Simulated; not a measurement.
# Ga2SeS (model structure): what the settings do to the optical spectrum

Aim: to see which settings the spectrum of Ga2SeS (model structure) depends on, and what each costs. The cell was made here by substitution or stacking, whether or not such a phase is known.

Method: DFT, PBE, plane-wave PAW, default files, scalar-relativistic, independent-particle optical response without local fields.

### Step 1. The structure

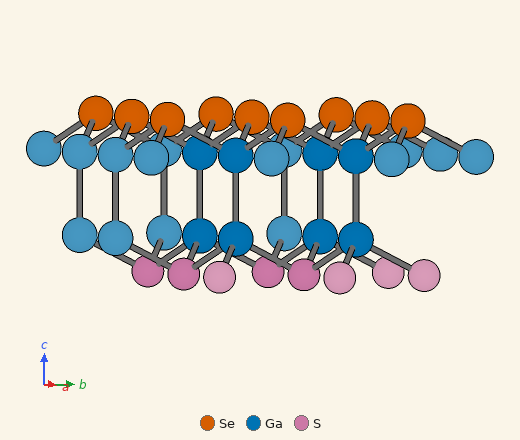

The starting structure, seen from the side, with the c axis up (selenium orange, gallium blue, sulfur pink). 2×2×1 cells are drawn. Some periodic images of atoms are drawn too.

The cell holds 4 atoms: 1 Se, 2 Ga and 1 S. Cell: a = 3.711 Å, b = 3.711 Å, c = 33.206 Å, α = 90.0°, β = 90.0°, γ = 60.0°. The S of the upper face replaced by Se in a single layer of GaS. Vacuum lies along c. The height across the vacuum is the one that the program set for its solve, not the one typed.

As a file:

```cif
data_structure
_symmetry_space_group_name_H-M 'P 1'
_symmetry_Int_Tables_number 1
_cell_length_a 3.7108
_cell_length_b 3.7108
_cell_length_c 33.2064
_cell_angle_alpha 90.000
_cell_angle_beta 90.000
_cell_angle_gamma 60.000
_cell_volume 395.99
loop_
_atom_site_label
_atom_site_type_symbol
_atom_site_fract_x
_atom_site_fract_y
_atom_site_fract_z
_atom_site_occupancy
Se1 Se 0.00000 0.00000 0.38051 1
Ga2 Ga 0.66667 0.66667 0.34747 1
Ga3 Ga 0.66667 0.66667 0.27192 1
S4 S 0.33333 0.33333 0.23887 1
```

### Step 2. Relaxation

Spectra hang on bond lengths, so the cell is first brought to its minimum.

This step: DFT, PBE, plane-wave PAW, default files, scalar-relativistic, relaxation.

Contents of input.yaml:

```yaml
crystal:
  lattice:
    - [3.71080564, 0.0, 0.0]
    - [1.85540283, 3.21365195, 0.0]
    - [0.0, 0.0, 20.56739631]
  atoms:
    - { symbol: Se, position: [0.0, 0.0, 0.61433657] }
    - { symbol: Ga, position: [0.66666667, 0.66666667, 0.56098839] }
    - { symbol: Ga, position: [0.66666667, 0.66666667, 0.43901161] }
    - { symbol: S, position: [0.33333333, 0.33333333, 0.38566343] }
  periodic: [true, true, false]
kpoints:
  mp_grid: { grid: [8, 8, 1] }
scf:
  occupations: { method: fermi_dirac, width: 0.05 }
hamiltonian:
  xc: pbe
  pseudopotentials: { kind: paw }
output:
  forces: true
  stress: true
relax:
  f_tol: 0.02
  max_steps: 50
  cell: {}
```

Run with:

```console
$ dft run input.yaml --threads 4 --pin off --max-ram 8192MiB --backend cpu --events-out ev --progress --plain --runs-dir out
```

Numbers of over 12 decimals in the logs are rounded to 6 here.

The program printed:

```text
[...]
cell:  # Å, volume = 400.9447 Å³
    - [3.733927, -5.809477077813383e-9, 0]
    - [1.866964, 3.233676, 0]
    - [0, 0, 33.206422]
  atoms:
    - { symbol: Se, position: [6.013708043159761e-17, 3.238150491936625e-17, 0.381786] }
    - { symbol: Ga, position: [0.666667, 0.666667, 0.345480] }
    - { symbol: Ga, position: [0.666667, 0.666667, 0.271305] }
    - { symbol: S, position: [0.333333, 0.333333, 0.240189] }
[key lines of the parts left out:]
SCF converged after 8 iterations
Free energy (F): -13939.621817 eV
Fermi energy:    -4.980230 eV
P = ½ c Tr σ = 0.0244 N/m
```

Wall time 11 s (4 threads of Intel Xeon Platinum 8559C (Emerald Rapids), shared host); peak memory 0.75 GiB.

With the open boundary the program solves in a cell lengthened to 33.2 Å along the normal; volumes below are of that cell.

Relaxation path:

```
step  energy less that of the first step (eV)  largest force component (eV/Å)  volume (Å³)
   1                                   0.0000                          1.2540       395.99
   2                                  -0.0782                          0.0853       398.22
   3                                  -0.0793                          0.0287       400.37
   4                                  -0.0794                          0.0061       400.94
  5*                                  -0.0796                          0.0060       400.94
```

Relaxation steps marked * repeat the geometry before them on a plane-wave basis chosen anew for their cell, so energy and pressure can jump there.

Forces are held to the 6 operations that the run works with; a distortion that breaks them can't arise in this run.

```csv
cell as run,before,after,change
a (Å),3.711,3.734,+0.6 %
b (Å),3.711,3.734,+0.6 %
```

The atoms that moved most (Å, along periodic axes as changes of fractional coordinates times the final cell, across vacuum about the mean position):

| atom | dx | dy | dz | length |
| --- | --- | --- | --- | --- |
| Ga2 | 0.000 | 0.000 | -0.066 | 0.066 |
| S4 | 0.000 | 0.000 | 0.044 | 0.044 |
| Se1 | 0.000 | 0.000 | 0.042 | 0.042 |
| Ga3 | 0.000 | 0.000 | -0.020 | 0.020 |

Final coordinates:

```cif
data_structure
_symmetry_space_group_name_H-M 'P 1'
_symmetry_Int_Tables_number 1
_cell_length_a 3.7339
_cell_length_b 3.7339
_cell_length_c 33.2064
_cell_angle_alpha 90.000
_cell_angle_beta 90.000
_cell_angle_gamma 60.000
_cell_volume 400.94
loop_
_atom_site_label
_atom_site_type_symbol
_atom_site_fract_x
_atom_site_fract_y
_atom_site_fract_z
_atom_site_occupancy
Se1 Se 0.00000 0.00000 0.38179 1
Ga2 Ga 0.66667 0.66667 0.34548 1
Ga3 Ga 0.66667 0.66667 0.27130 1
S4 S 0.33333 0.33333 0.24019 1
```

The relaxation ends with a largest force component of 0.0060 eV/Å.

### Step 3. Spectrum

The spectrum is a sum over vertical transitions between filled and empty bands at the fixed density, so many empty bands are needed.

This step: DFT, PBE, plane-wave PAW, default files, scalar-relativistic, independent-particle optical response without local fields.

Contents of input.yaml:

```yaml
crystal:
  lattice:
    - [3.7339274017, -5.8e-09, 0.0]
    - [1.8669637059, 3.2336759828, 0.0]
    - [0.0, 0.0, 33.2064221917]
  atoms:
    - { symbol: Se, position: [0.0, 0.0, 0.3817863177] }
    - { symbol: Ga, position: [0.6666666667, 0.6666666667, 0.34547966] }
    - { symbol: Ga, position: [0.6666666667, 0.6666666667, 0.2713048544] }
    - { symbol: S, position: [0.3333333333, 0.3333333333, 0.2401893205] }
  periodic: [true, true, false]
kpoints:
  mp_grid: { grid: [8, 8, 1] }
scf:
  occupations: { method: fixed }
hamiltonian:
  xc: pbe
  pseudopotentials: { kind: paw }
output:
  optics:
    e_range: [0, 20]
    de: 0.05
    sigma: 0.15
    nscf_kmesh: { grid: [15, 15, 1] }
    bands: { spectra_wanted_up_to: 20 }
```

The program printed:

```text
[...]
Crystal: 4 atoms, lattice volume = 400.945 Å³
Basis set: ecut = 420 eV, 7899 PW (Γ)
Bands: 29, of which v1, the nominal top of the filled ones, is band 24 counted from 1 (23 counted from 0)
[...]
k-points: 10 of 64 (time reversal used)
[...]
SCF 1 converged in 13 iterations: F = -13939.621813 eV  dr2 = 7.84e-12
[...]
SCF converged after 13 iterations
Free energy (F): -13939.621813 eV
[...]
Fermi energy:    -5.979711 eV
[...]
(head of the table of spectra)
# eps_inf(xx yy zz) = 2.681007 2.681007 2.515193
# eps_inf_bands = all
# eps_inf_summed_bands(xx yy zz) = 2.669419 2.669419 2.503538
# eps_inf_completed(xx yy zz) = 2.681007 2.681007 2.515193
# k_sum = mesh_cells
# eps2_relative_error = 0.0009
# eps_inf_relative_error = 0.0040
# f_sum_n_eff(xx yy zz) = 19.896064 19.896064 19.830129 of n_electrons = 48.000000
# f_sum_n_eff_momentum_only(xx yy zz) = 20.344885 20.344885 20.245984
# n_bands = 137
# n_bands_set_by = photon_energy
# valid_up_to_ev = 27.729423
# evaluated_top_ev = 78.900000
# all_electron_strengths = true
# band_completion = completed
# lanczos_steps = 5
# wanted_up_to_ev = 20.000000
# change_inside_cells = 0.0001 (estimated)
```

It took 89 s on 4 threads; peak memory 1.8 GiB; 5.5 min of CPU time.

This step gave:

| Quantity | Value |
| --- | --- |
| static polarisability along x | 4.442 Å |
| onset (0.5 % absorbance, or the direct gap if higher) | 2.186 eV |
| strongest absorbance peak | 5.039 eV |
| peak absorbance | 30.37 % |
| least direct gap on the mesh | 1.986 eV |
| bands summed | 137 |
| spectra valid up to | 27.73 eV |
| program's estimate of the k-sum error in Im epsilon | 0.09 % |
| electrons in the f-sum | 19.90 |

The absorbance of the free sheet, E ∥ x or y by photon energy; read off at these points:

| photon energy (eV) | absorbance of the free sheet, E ∥ x or y (%) |
| --- | --- |
| 1.0 | 0 |
| 2.0 | 0.0314 |
| 3.0 | 3.27 |
| 4.0 | 15.7 |
| 5.0 | 30.2 |
| 6.0 | 20.7 |
| 7.0 | 10.9 |
| 8.0 | 7.78 |
| 9.0 | 8.90 |
| 9.4 | 10.2 |
| 10.0 | 8.15 |
| 11.0 | 5.28 |
| 12.0 | 3.53 |
| 13.0 | 2.66 |
| 14.0 | 2.54 |
| 15.0 | 2.61 |
| 16.0 | 2.17 |
| 17.0 | 2.30 |
| 18.0 | 2.13 |
| 19.0 | 1.69 |
| 20.0 | 1.66 |

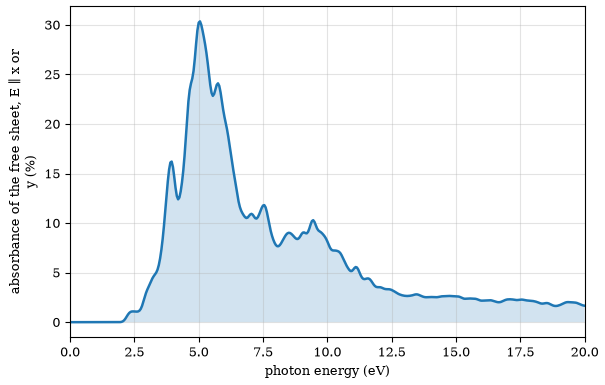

Absorbance of the free sheet, E ∥ x or y against photon energy.

The most distinct maxima of the absorbance of the free sheet, E ∥ x or y lie at 3.95 and 5.05 eV, the highest at 5.05 eV. 

### Step 4. Settings drawn wide

A setting or two is moved away from the usual value to see whether the spectrum cares.

Edit input.yaml of step 3 so:

```diff
@@ -15,2 +15,3 @@
   occupations: { method: fixed }
+  eigensolver: { kind: davidson }
 hamiltonian:
@@ -25 +26,5 @@
     bands: { spectra_wanted_up_to: 20 }
+basis:
+  ecutwfc: "250 eV"
+  ecutrho_ratio: 4
+  precision: f64
```

The program printed:

```text
Warning: basis.ecutwfc = 250 eV is below the records' recommended 420 eV, and the density's cutoff is lower with it unless basis.ecutrho_ratio is high enough to keep the records' density cutoff: compare with a run at a higher cutoff
Warning: basis.ecutrho_ratio = 4 (ecutrho = 1000 eV) is below the records' recommended 1680 eV
[...]
davidson cushion auto → on  (no smearing: the cushion is to keep the highest requested band from converging to the state above it; pin scf.eigensolver.cushion to override)
Crystal: 4 atoms, lattice volume = 400.945 Å³
Basis set: ecut = 250 eV, 3601 PW (Γ)
Bands: 29, of which v1, the nominal top of the filled ones, is band 24 counted from 1 (23 counted from 0)
Symmetry: 6 space group operations
[...]
k-points: 10 of 64 (time reversal used)
[...]
SCF iter   1: F=—  HF=-13937.001314 eV  |F-HF|=—  |Δ(HF+E_count)|=         —  Δρ=3.62e-3  dr2=3.96e-2  ethr=1.77e-3  ⟨swp⟩=10.7  Hψ=1261  notcnv=0
[...]
SCF iter  15: F=-13936.619077 eV  HF=-13936.619077 eV  |F-HF|=8.00e-11  |Δ(HF+E_count)|=  3.82e-11  Δρ=8.78e-9  dr2=7.04e-13  ethr=1.00e-12  ⟨swp⟩=2.0  Hψ=640  notcnv=0
SCF 1 converged in 15 iterations: F = -13936.619077 eV  dr2 = 7.04e-13
[...]
NSCF: frozen V_eff on 27 k-points
[...]
output.optics: what the bands over the 138 summed would add to eps1, eps2 and the energy-loss function is held between a lower and an upper bound (3 Lanczos steps). eps1, eps2 and their loss function (loss_summed_bands) are given on every row as the summed bands alone make them. Along an axis, on a row where the two bounds hold the loss function to about 1 % of the greater of itself and 0.5 % of |1/eps|, its cell (loss_completed) is given, with the completed eps1 and eps2 that it is formed of (a cell that is left empty reads nan in the table and null in the record). The two bounds hold it so along every axis on all 401 rows up to 20.000 eV. [rest of the remark cut]
SCF converged after 15 iterations
Free energy (F): -13936.619077 eV
[...]
Internal energy: -13936.619077 eV  (E = F + TS)
E sigma→0 (E₀):  -13936.619077 eV
Fermi energy:    -6.031144 eV
[...]
--- Band table (eV; the first three rows and the last of 10) ---
  k-point 0: bands = [... 20 lower, -7.2437, -6.3493, -6.3493, -6.1325, -4.1657, -2.8849, -1.1202, -1.1202, ... 1 higher]
  k-point 1: bands = [... 20 lower, -7.4413, -7.4021, -6.5892, -6.0311, -3.4254, -2.1610, -1.6846 (-1.6843°), -0.8626, ... 1 higher]
  k-point 2: bands = [... 20 lower, -8.2508, -7.8581, -7.0763, -6.1705, -3.2897, -2.5330, -1.8039, -0.5126, ... 1 higher]
  k-point 9: bands = [... 20 lower, -9.4292, -8.0490, -7.8955, -7.2565, -2.8854, -2.4699, -2.3124, 0.0707, ... 1 higher]
  ° read free of the cell's end (the report's vacuum.weakly_bound_levels)
```

Run time: 38 s. Hardware: 4 threads; peak memory 1.4 GiB.

The column dr2 measures how far the density is from self-consistency, as an energy; F and HF (Harris–Foulkes) agree once it is small.

The run finished with changed settings (basis.ecutwfc = "250 eV", basis.ecutrho_ratio = 4, scf.eigensolver.kind = "davidson" and basis.precision = "f64"); it serves as a test.

The static polarisability stays at 4.44 Å, the least direct gap goes from 1.99 to 1.97 eV, the onset goes from 2.19 to 2.16 eV and the strongest peak goes from 5.04 to 5.05 eV, in 43 % of the base run's time.

The runs together. Absorbance of the free sheet against photon energy; read off at these points:

```
photon energy (eV)  sound run (%)  this run (%)
               1.0              0             0
               2.0         0.0314        0.0472
               3.0           3.27          3.35
               4.0           15.7          15.7
               5.0           30.2          30.1
               6.0           20.7          20.9
               7.0           10.9          10.6
               8.0           7.78          7.90
               9.0           8.90          8.80
               9.4           10.2          9.99
              10.0           8.15          8.33
              11.0           5.28          4.86
              12.0           3.53          3.54
              13.0           2.66          2.75
              14.0           2.54          2.63
              15.0           2.61          2.62
              16.0           2.17          2.16
              17.0           2.30          1.75
              18.0           2.13          1.97
              19.0           1.69          1.72
              20.0           1.66          1.63
```

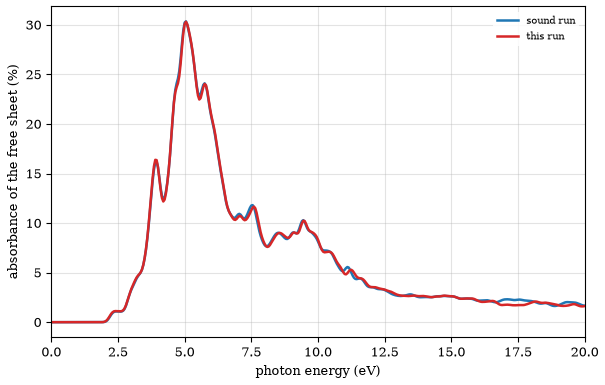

Absorbance of the free sheet, plotted against photon energy.

### Step 5. Summary of results

```yaml
static_polarisability_along_x: 4.44 Å
onset_0p5_absorbance_or_the_direct_gap_if_higher: 2.19 eV
strongest_absorbance_peak: 5.04 eV
peak_absorbance: 30.4 %
```

In the base run the highest peak of the absorbance is 30.4 % of normally incident light, at 5.04 eV (E ∥ x, up to 20 eV). Excitons and phonon-assisted transitions are missing, and so are local fields; PBE gaps are as a rule too small, which pulls the onset down and the polarisability up. In the base run ε includes the program's bounded estimate of what the bands above those summed add. In the base run the cell is 33.2 Å high, and the in-plane polarisability is (ε − 1) times that height over 4π; a run in another cell uses its own height.

[Logs are printed without paths, hosts, clocks, repeated set-up lines and the standing remarks that a program may print on its own settings, such as how far it seeks lower states.]

[Hosts, paths, dates, database ids (printed as entryN), source tags and the programs' standing remarks are cut or masked in the printed files.]
